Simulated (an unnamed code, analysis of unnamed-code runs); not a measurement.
# Migration in K2PdCl4 (P4/mmm): K_i hop between interstitial places, charge +1

Wanted: path and barrier of a jump of K in K2PdCl4 (P4/mmm) at charge +1. The case: K_i hop between interstitial places, in a cell of 42 host atoms with 1 K put in.

Main program and level: unnamed code; plane-wave PAW DFT, PBEsol; nudged elastic band between two relaxed defect structures at fixed charge in a uniform background.

## 1. Set-up

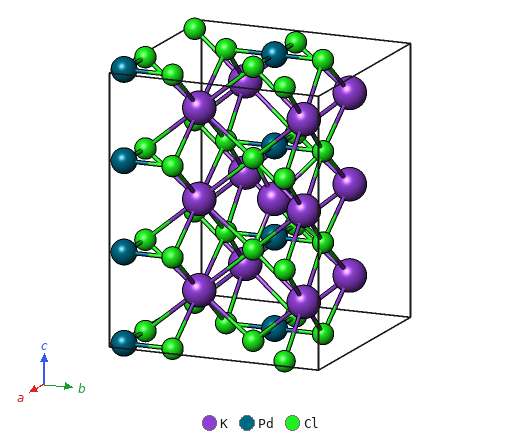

The starting structure, seen slightly off an axis (potassium purple, palladium blue, chlorine green). Some periodic images of atoms are drawn too.

The cell holds 43 atoms: 13 K, 6 Pd and 24 Cl. Cell: a = 9.890 Å, b = 9.890 Å, c = 12.264 Å, α = 90.0°, β = 90.0°, γ = 90.0°. It derives from K2PdCl4 (space group P4/mmm). Nearest the centre at fractional (0.083, 0.967, 0.167): K43 at 0.88 Å, Pd19 at 2.23 Å, Pd5 at 2.23 Å, Cl23 at 2.54 Å, Cl9 at 2.54 Å, K1 at 2.71 Å, Cl21 at 2.95 Å, Cl7 at 2.95 Å. The cell carries charge +1.

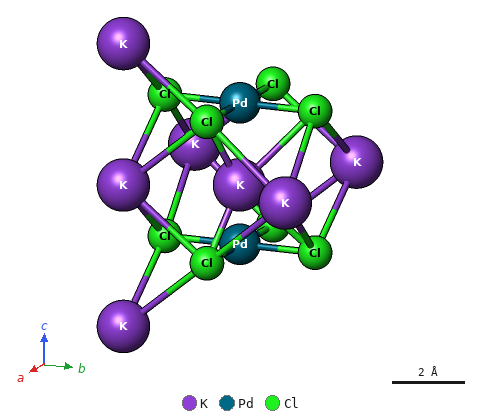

The atoms within 5 Å of the centre.

The cell's shortest repeat is 9.9 Å.

## 2. Relaxation of the start point, charge +1

A barrier is counted from a minimum, so both ends are relaxed first. Small random displacements break the symmetry of the ideal sites, so that the defect can distort if it gains by it. The charge of +1 is set by the electron count, and a uniform background keeps the cell neutral.

qp1.start/input.yaml reads:

```yaml
crystal:
  lattice:
    - [6.99361511, 6.99361511, 0.0]
    - [-6.99361511, 6.99361511, 0.0]
    - [0.0, 0.0, 12.26437635]
  atoms:
    - { symbol: K, position: [0.25, 0.75, 0.16666667] }
    - { symbol: K, position: [0.75, 0.25, 0.16666667] }
    - { symbol: K, position: [0.25, 0.25, 0.16666667] }
    - { symbol: K, position: [0.75, 0.75, 0.16666667] }
    - { symbol: Pd, position: [0.0, 0.0, 0.0] }
    - { symbol: Pd, position: [0.5, 0.5, 0.0] }
    - { symbol: Cl, position: [0.0, 0.76809166, 0.0] }
    - { symbol: Cl, position: [0.5, 0.26809166, 0.0] }
    - { symbol: Cl, position: [0.23190834, 0.0, 0.0] }
    - { symbol: Cl, position: [0.73190834, 0.5, 0.0] }
    - { symbol: Cl, position: [0.26809166, 0.5, 0.0] }
    - { symbol: Cl, position: [0.76809166, 0.0, 0.0] }
    - { symbol: Cl, position: [0.0, 0.23190834, 0.0] }
    - { symbol: Cl, position: [0.5, 0.73190834, 0.0] }
    - { symbol: K, position: [0.25, 0.75, 0.5] }
    - { symbol: K, position: [0.75, 0.25, 0.5] }
    - { symbol: K, position: [0.25, 0.25, 0.5] }
    - { symbol: K, position: [0.75, 0.75, 0.5] }
    - { symbol: Pd, position: [0.0, 0.0, 0.33333333] }
    - { symbol: Pd, position: [0.5, 0.5, 0.33333333] }
    - { symbol: Cl, position: [0.0, 0.76809166, 0.33333333] }
    - { symbol: Cl, position: [0.5, 0.26809166, 0.33333333] }
    - { symbol: Cl, position: [0.23190834, 0.0, 0.33333333] }
    - { symbol: Cl, position: [0.73190834, 0.5, 0.33333333] }
    - { symbol: Cl, position: [0.26809166, 0.5, 0.33333333] }
    - { symbol: Cl, position: [0.76809166, 0.0, 0.33333333] }
    - { symbol: Cl, position: [0.0, 0.23190834, 0.33333333] }
    - { symbol: Cl, position: [0.5, 0.73190834, 0.33333333] }
    - { symbol: K, position: [0.25, 0.75, 0.83333333] }
    - { symbol: K, position: [0.75, 0.25, 0.83333333] }
    - { symbol: K, position: [0.25, 0.25, 0.83333333] }
    - { symbol: K, position: [0.75, 0.75, 0.83333333] }
    - { symbol: Pd, position: [0.0, 0.0, 0.66666667] }
    - { symbol: Pd, position: [0.5, 0.5, 0.66666667] }
    - { symbol: Cl, position: [0.0, 0.76809166, 0.66666667] }
    - { symbol: Cl, position: [0.5, 0.26809166, 0.66666667] }
    - { symbol: Cl, position: [0.23190834, 0.0, 0.66666667] }
    - { symbol: Cl, position: [0.73190834, 0.5, 0.66666667] }
    - { symbol: Cl, position: [0.26809166, 0.5, 0.66666667] }
    - { symbol: Cl, position: [0.76809166, 0.0, 0.66666667] }
    - { symbol: Cl, position: [0.0, 0.23190834, 0.66666667] }
    - { symbol: Cl, position: [0.5, 0.73190834, 0.66666667] }
    - { symbol: K, position: [0.116112, 0.049668, 0.166667] }
total_charge: 1
basis:
  ecutwfc: 420
  xc_grid: 2
hamiltonian:
  xc: pbesol
kpoints:
  mp_grid: { grid: [1, 1, 1] }
scf:
  occupations: { method: fixed }
  max_iter: 100
output:
  forces: true
relax:
  f_tol: 0.02
  max_steps: 70
  random_displacement: { amplitude: 0.03, seed: 2931 }
```

Started as:

```
$ dft run input.yaml --threads 4 --pin off --max-ram 7536MiB --backend cpu --events-out ev --progress --plain --runs-dir out
```

Numbers of over 12 decimals in the logs are rounded to 6 here.

The log of the run:

```text
[... repeated set-up lines and file paths are left out, and long positions are rounded to six places ...]
The last accepted step is kept in <dir> (removed where the run ends without a failure and the disk answers)
Engine: dft, aarch64-unknown-linux-gnu
Pseudopotentials: kind: paw
Pseudopotential: K, paw, valence charge 9, recommended cutoff 420 eV (normal), K.paw
Pseudopotential: Pd, paw, valence charge 18, recommended cutoff 420 eV (normal), Pd.paw
Pseudopotential: Cl, paw, valence charge 7, recommended cutoff 420 eV (normal), Cl.paw
Functional definition: PBEsol
  exchange = pbesol_x
  correlation = pbesol_c
Crystal: 43 atoms, lattice volume = 1199.717 Å³
Basis set: ecut = 420 eV, 23469 PW (Γ), exchange–correlation on 144×144×180 points (8 copies of the dense FFT grid, shifted against one another)
Bands: 239, of which v1, the nominal top of the filled ones, is band 196 counted from 1 (195 counted from 0)
Symmetry: 1 space group operations
k-points: 1
Non-local potential: K, projectors of the file, l = 0: 3, l = 1: 2, l = 2: 2
Non-local potential: Pd, projectors of the file, l = 0: 2, l = 1: 2, l = 2: 2, l = 3: 1
Non-local potential: Cl, projectors of the file, l = 0: 2, l = 1: 2, l = 2: 2
PAW form: soft (Blöchl's): semilocal exchange-correlation on the pseudo side does not see the compensation charge
PAW frozen core: K, regenerated for the run's functional, and the local potential with it (the file was generated under x = pbe(κ = 0.804, μ = 0.219515), c = pbe(β = 0.066725))
PAW frozen core: Pd, regenerated for the run's functional, and the local potential with it (the file was generated under x = pbe(κ = 0.804, μ = 0.219515), c = pbe(β = 0.066725))
PAW frozen core: Cl, regenerated for the run's functional, and the local potential with it (the file was generated under x = pbe(κ = 0.804, μ = 0.219515), c = pbe(β = 0.066725))
PAW one-centre angular grid: K, 110 points (default); XC on 64 Gauss nodes
PAW one-centre angular grid: Pd, 590 points (default); XC on 64 Gauss nodes
PAW one-centre angular grid: Cl, 110 points (default); XC on 64 Gauss nodes
Initial density: superposition of atomic densities (neutral atoms scaled as one to the charged cell's electrons: chi_scale 0, normalization atom), corrected by the library's trained network
Initial wavefunctions: pseudopotential atomic-orbital guess
Functional: x = pbesol(κ = 0.804, μ = 0.123457), c = pbesol(β = 0.046)
SCF iter   1: F=—  HF=-86667.043941 eV  |F-HF|=—  |Δ(HF+E_count)|=         —  Δρ=7.11e-3  dr2=1.33e0  ethr=1.77e-3  ⟨swp⟩=4.0  Hψ=876  notcnv=0  defer=37
preconditioner: auto → Resta (q_TF=auto, 2.264 Å⁻¹)  ε∞=3.3  [insulator: Δε(μ)=1.279 eV  Ē_g=12.496 eV  n_scr=244 (ndim 8)  ℏωp=19.1 eV  f_vac=0.142  ε∞_Penn≈3.3]
SCF iter   2: F=—  HF=-86666.812731 eV  |F-HF|=—  |Δ(HF+E_count)|=   2.31e-1  Δρ=4.38e-3  dr2=2.60e-1  ethr=3.39e-4  ⟨swp⟩=3.0  Hψ=354  notcnv=0  defer=41
SCF iter   3: F=—  HF=-86666.768431 eV  |F-HF|=—  |Δ(HF+E_count)|=   4.43e-2  Δρ=1.20e-3  dr2=4.76e-2  ethr=6.63e-5  ⟨swp⟩=2.0  Hψ=382  notcnv=0  defer=41
SCF iter   4: F=—  HF=-86666.758617 eV  |F-HF|=—  |Δ(HF+E_count)|=   9.81e-3  Δρ=4.30e-4  dr2=7.71e-3  ethr=1.21e-5  ⟨swp⟩=2.0  Hψ=298  notcnv=0  defer=41
SCF iter   5: F=—  HF=-86666.759679 eV  |F-HF|=—  |Δ(HF+E_count)|=   1.06e-3  Δρ=1.41e-4  dr2=5.64e-4  ethr=1.97e-6  ⟨swp⟩=2.0  Hψ=360  notcnv=0  defer=41
SCF iter   6: F=—  HF=-86666.759902 eV  |F-HF|=—  |Δ(HF+E_count)|=   2.24e-4  Δρ=1.67e-4  dr2=4.41e-4  ethr=1.44e-7  ⟨swp⟩=2.0  Hψ=395  notcnv=0  defer=41
SCF iter   7: F=—  HF=-86666.759837 eV  |F-HF|=—  |Δ(HF+E_count)|=   6.50e-5  Δρ=3.80e-5  dr2=2.49e-5  ethr=1.13e-7  ⟨swp⟩=2.0  Hψ=394  notcnv=0  defer=41
SCF iter   8: F=-86666.759843 eV  HF=-86666.759842 eV  |F-HF|=1.02e-6  |Δ(HF+E_count)|=   4.78e-6  Δρ=1.01e-5  dr2=2.27e-6  ethr=2.55e-9  ⟨swp⟩=4.0  Hψ=722  notcnv=0
SCF 1 converged in 8 iterations: F = -86666.759843 eV  dr2 = 2.27e-6
  greatest PAW one-centre occupation: 0.999 electrons in one spin orbital (limit 2), on the Pd atom at site 4 (counted from 0), in its partial waves of l = 0
relax step   1: F+E_penalty+E_count = -86666.75984321 eV  Δ(F+E_penalty+E_count) = +0.000e0 eV  max|allowed force component| = 3.386e0 eV/Å  Δτ_max = 0.0000 Å  (8 SCF iters, dr2 threshold 1.00e-5 eV, accepted)
[... the SCF cycles and remarks between the steps are left out from here to the last step ...]
relax step   2: F+E_penalty+E_count = -86668.71850442 eV  Δ(F+E_penalty+E_count) = -1.959e0 eV  max|allowed force component| = 1.657e0 eV/Å  Δτ_max = 0.1948 Å  (6 SCF iters, dr2 threshold 1.00e-4 eV, accepted)
relax step   3: F+E_penalty+E_count = -86669.66383501 eV  Δ(F+E_penalty+E_count) = -9.453e-1 eV  max|allowed force component| = 7.110e-1 eV/Å  Δτ_max = 0.1949 Å  (7 SCF iters, dr2 threshold 1.00e-4 eV, accepted)
relax step   4: F+E_penalty+E_count = -86670.01362067 eV  Δ(F+E_penalty+E_count) = -3.498e-1 eV  max|allowed force component| = 2.349e-1 eV/Å  Δτ_max = 0.1990 Å  (6 SCF iters, dr2 threshold 9.31e-5 eV, accepted)
relax step   5: F+E_penalty+E_count = -86670.05485402 eV  Δ(F+E_penalty+E_count) = -4.123e-2 eV  max|allowed force component| = 5.498e-2 eV/Å  Δτ_max = 0.2000 Å  (7 SCF iters, dr2 threshold 6.02e-6 eV, accepted)
relax step   6: F+E_penalty+E_count = -86670.06344618 eV  Δ(F+E_penalty+E_count) = -8.592e-3 eV  max|allowed force component| = 4.339e-2 eV/Å  Δτ_max = 0.1556 Å  (9 SCF iters, accepted)
relax step   7: F+E_penalty+E_count = -86670.07213206 eV  Δ(F+E_penalty+E_count) = -8.686e-3 eV  max|allowed force component| = 3.507e-2 eV/Å  Δτ_max = 0.2000 Å  (9 SCF iters, accepted)
relax step   8: F+E_penalty+E_count = -86670.07590902 eV  Δ(F+E_penalty+E_count) = -3.777e-3 eV  max|allowed force component| = 1.551e-2 eV/Å  Δτ_max = 0.0963 Å  (7 SCF iters, dr2 threshold 7.66e-7 eV, accepted)
relax step   9: F+E_penalty+E_count = -86670.07590913 eV  Δ(F+E_penalty+E_count) = -1.117e-7 eV  max|allowed force component| = 1.555e-2 eV/Å  Δτ_max = 0.0000 Å  (2 SCF iters, accepted)
relax step  10: F+E_penalty+E_count = -86670.07787938 eV  Δ(F+E_penalty+E_count) = -1.970e-3 eV  max|allowed force component| = 3.968e-2 eV/Å  Δτ_max = 0.1952 Å  (9 SCF iters, accepted)
relax step  11: F+E_penalty+E_count = -86670.07922281 eV  Δ(F+E_penalty+E_count) = -1.343e-3 eV  max|allowed force component| = 3.947e-2 eV/Å  Δτ_max = 0.0695 Å  (7 SCF iters, dr2 threshold 1.57e-6 eV, accepted)
relax step  12: F+E_penalty+E_count = -86670.07978912 eV  Δ(F+E_penalty+E_count) = -5.663e-4 eV  max|allowed force component| = 1.915e-2 eV/Å  Δτ_max = 0.0310 Å  (6 SCF iters, dr2 threshold 1.54e-6 eV, accepted)
relax step  13: F+E_penalty+E_count = -86670.07978961 eV  Δ(F+E_penalty+E_count) = -4.919e-7 eV  max|allowed force component| = 1.905e-2 eV/Å  Δτ_max = 0.0000 Å  (4 SCF iters, accepted)
SCF iter   1: F=—  HF=-86670.081546 eV  |F-HF|=—  |Δ(HF+E_count)|=         —  Δρ=1.18e-3  dr2=1.07e-2  ethr=2.91e-5  ⟨swp⟩=4.0  Hψ=490  notcnv=0  defer=39
SCF iter   2: F=—  HF=-86670.078575 eV  |F-HF|=—  |Δ(HF+E_count)|=   2.97e-3  Δρ=5.19e-4  dr2=1.38e-3  ethr=2.73e-6  ⟨swp⟩=2.0  Hψ=435  notcnv=0  defer=39
SCF iter   3: F=—  HF=-86670.078306 eV  |F-HF|=—  |Δ(HF+E_count)|=   2.69e-4  Δρ=1.71e-4  dr2=2.61e-4  ethr=3.52e-7  ⟨swp⟩=2.0  Hψ=387  notcnv=0  defer=39
SCF iter   4: F=—  HF=-86670.078285 eV  |F-HF|=—  |Δ(HF+E_count)|=   2.09e-5  Δρ=8.32e-5  dr2=7.79e-5  ethr=6.66e-8  ⟨swp⟩=2.0  Hψ=398  notcnv=0  defer=37
SCF iter   5: F=—  HF=-86670.080151 eV  |F-HF|=—  |Δ(HF+E_count)|=   1.87e-3  Δρ=2.93e-5  dr2=1.08e-5  ethr=1.99e-8  ⟨swp⟩=2.0  Hψ=284  notcnv=0  defer=37
SCF iter   6: F=—  HF=-86670.080150 eV  |F-HF|=—  |Δ(HF+E_count)|=   1.06e-7  Δρ=6.33e-6  dr2=5.47e-7  ethr=2.76e-9  ⟨swp⟩=2.0  Hψ=332  notcnv=0  defer=37
SCF iter   7: F=-86670.080151 eV  HF=-86670.080151 eV  |F-HF|=1.21e-8  |Δ(HF+E_count)|=   1.47e-7  Δρ=9.58e-7  dr2=1.59e-8  ethr=2.55e-11  ⟨swp⟩=4.0  Hψ=765  notcnv=0
SCF 14 converged in 7 iterations: F = -86670.080151 eV  dr2 = 1.59e-8
relax step  14: F+E_penalty+E_count = -86670.08015066 eV  Δ(F+E_penalty+E_count) = -3.610e-4 eV  max|allowed force component| = 6.835e-3 eV/Å  Δτ_max = 0.0285 Å  (7 SCF iters, accepted)
SCF converged after 7 iterations
Free energy (F): -86670.080151 eV
Harris-Foulkes:  -86670.080151 eV  (|F-HF|=1.21e-8)
Internal energy: -86670.080151 eV  (E = F + TS)
E sigma→0 (E₀):  -86670.080151 eV
Fermi energy:    3.098390 eV
--- Per-component energies (eV) ---
  E_band       = -4305.449182
  E_kinetic    = 10246.110896
  E_local      = -40862.886196  (includes V_loc(G=0)·N_el)
  E_nonlocal   = 2189.181754
  E_hartree    = 16358.194530
  E_xc         = -5278.645469
  E_vxc        = -6299.727297  (∫ρ·V_xc dr)
  E_paw        = -47416.057528  (= ΣΔE_a)
  E_vpaw       = -2294.521080  (= ΣTr[D̂ρ^β])
  E_aug_tail   = 0.003396  (compensation charges beyond the density's cutoff)
  E_ewald      = -21911.081557
  E_core_change = 5.100022  (= ΣΔE_core)
  E_smearing   = -0.000000  (= −TS)
  E_closure    = 0.000000  (closes the sum)
  E_deformation_potential = 10.499187  (in the stress; not in F)
  Σ components = -86670.080151   (vs F -86670.080151, Δ=0.00e0)
--- Forces (eV/Å), atoms counted from 1 ---
  atom   1  K      0.00056122    -0.00015461    -0.00015551
  atom   2  K     -0.00117151    -0.00055583     0.00009522
  atom   3  K     -0.00193443    -0.00196141     0.00260495
  [... 1 atom left out ...]
  atom   5  Pd     0.00026448     0.00649718    -0.00221478
  [... 1 atom left out ...]
  atom   7  Cl     0.00223316    -0.00308978     0.00089819
  [... 1 atom left out ...]
  atom   9  Cl    -0.00194305    -0.00119925     0.00284002
  [... 9 atoms left out ...]
  atom  19  Pd    -0.00009947     0.00683482     0.00186443
  [... 1 atom left out ...]
  atom  21  Cl     0.00220889    -0.00294055    -0.00092154
  [... 1 atom left out ...]
  atom  23  Cl    -0.00293245    -0.00081323    -0.00433672
  [... 3 atoms left out ...]
  atom  27  Cl     0.00426244     0.00128079    -0.00562406
  [... 15 atoms left out ...]
  atom  43  K      0.00113539    -0.00126372     0.00415632
  max |Σ_I F_I| component: 1.33e-5 eV/Å
--- Relaxed structure (14 steps of the walk, 14 accepted, 0 SCFs on fresh bases) ---
  F+E_penalty+E_count = -86670.08015066 eV   max|allowed force component| = 6.835e-3 eV/Å
  atoms:
    - { symbol: K, position: [0.247375, 0.745098, 0.166794] }
    - { symbol: K, position: [0.746631, 0.245873, 0.166774] }
    - { symbol: K, position: [0.353286, 0.349563, 0.166777] }
    [... 1 atom left out ...]
    - { symbol: Pd, position: [-0.008746, -0.010052, -0.020133] }
    [... 1 atom left out ...]
    - { symbol: Cl, position: [-0.005206, 0.760437, -0.003124] }
    [... 1 atom left out ...]
    - { symbol: Cl, position: [0.224918, -0.011973, -0.023293] }
    [... 9 atoms left out ...]
    - { symbol: Pd, position: [-0.008712, -0.010012, 0.353603] }
    [... 1 atom left out ...]
    - { symbol: Cl, position: [-0.005195, 0.760467, 0.336664] }
    [... 1 atom left out ...]
    - { symbol: Cl, position: [0.224947, -0.011932, 0.356745] }
    [... 3 atoms left out ...]
    - { symbol: Cl, position: [-0.011444, 0.223602, 0.357508] }
    [... 15 atoms left out ...]
    - { symbol: K, position: [0.136582, 0.137299, 0.166653] }
```

Wall time 61 s (4 threads of Arm Neoverse V2, shared host); peak memory 1.2 GiB; 3.9 min of CPU time.

Relaxation path:

| step | energy less that of the first step (eV) | largest force component (eV/Å) |
| --- | --- | --- |
| 1 | 0.0000 | 3.3855 |
| 2 | -1.9587 | 1.6565 |
| 3 | -2.9040 | 0.7110 |
| 4 | -3.2538 | 0.2349 |
| 5 | -3.2950 | 0.0550 |
| 6 | -3.3036 | 0.0434 |
| 7 | -3.3123 | 0.0351 |
| 8 | -3.3161 | 0.0155 |
| 9 | -3.3161 | 0.0156 |
| 10 | -3.3180 | 0.0397 |
| 11 | -3.3194 | 0.0395 |
| 12 | -3.3199 | 0.0191 |
| 13 | -3.3199 | 0.0190 |
| 14 | -3.3203 | 0.0068 |

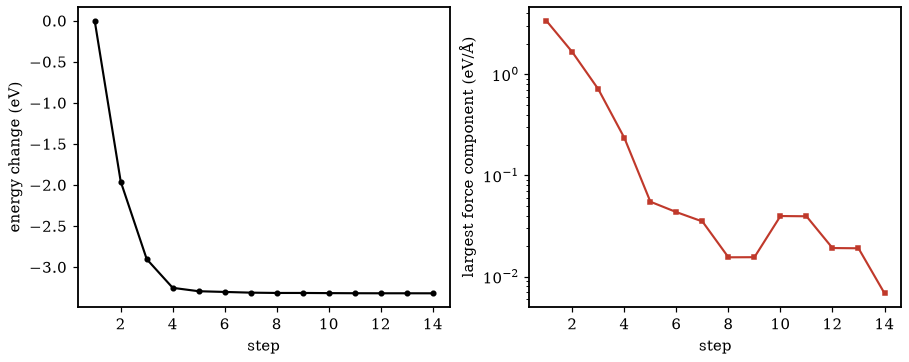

Energy and largest force along the relaxation.

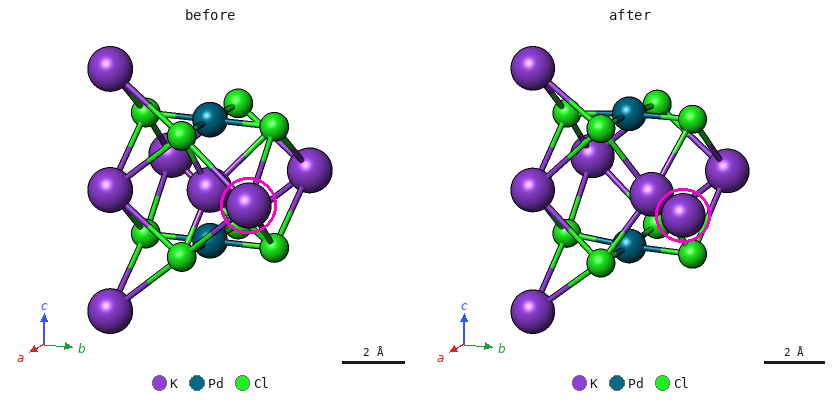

Before and after: the atoms that start within 5 Å of the centre. K3, which moves most, is ringed if it is among them. Bonds to atoms that aren't drawn are left out.

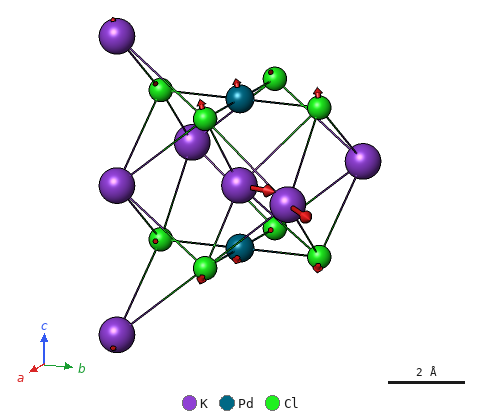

Displacements in the relaxation from the typed sites near the centre, scaled, the mean shift taken out; the longest in the cell stands for 1.42 Å.

The atoms that moved most (Å, from the sites as typed, ahead of the random displacement, the mean shift of all atoms taken out):

| atom | dx | dy | dz | length |
| --- | --- | --- | --- | --- |
| K3 | 0.026 | 1.417 | 0.000 | 1.417 |
| K43 | -0.469 | 0.754 | -0.001 | 0.888 |
| Cl13 | -0.022 | -0.141 | -0.296 | 0.329 |
| Cl27 | -0.022 | -0.140 | 0.295 | 0.328 |
| Cl9 | 0.035 | -0.135 | -0.287 | 0.319 |
| Cl23 | 0.035 | -0.134 | 0.286 | 0.318 |
| Cl22 | 0.044 | 0.037 | 0.282 | 0.288 |
| Cl8 | 0.044 | 0.036 | -0.282 | 0.287 |

Neighbours of K43 at the end:

| atom | distance (Å) |
| --- | --- |
| Cl13 | 2.889 |
| Cl27 | 2.890 |
| Cl9 | 2.893 |
| Cl23 | 2.894 |
| K3 | 3.000 |
| Pd5 | 3.072 |
| Pd19 | 3.073 |
| K2 | 4.004 |
| K1 | 4.031 |

This step gave:

```yaml
free_energy: -86670.0802 eV
largest_move_from_the_ideal_geometry_of_this_structure_a_common_shift_of_the_far_atoms_taken_out: 1.455 Å
```

The relaxation gained 3.320 eV and ended with a largest force component of 0.0068 eV/Å.

(Part 1 of 3 ends here.)

[Logs are printed without paths, hosts, clocks, repeated set-up lines and the standing remarks that a program may print on its own settings, such as how far it seeks lower states.]

[Hosts, paths, dates, database ids (printed as entryN), source tags and the programs' standing remarks are cut or masked in the printed files.]
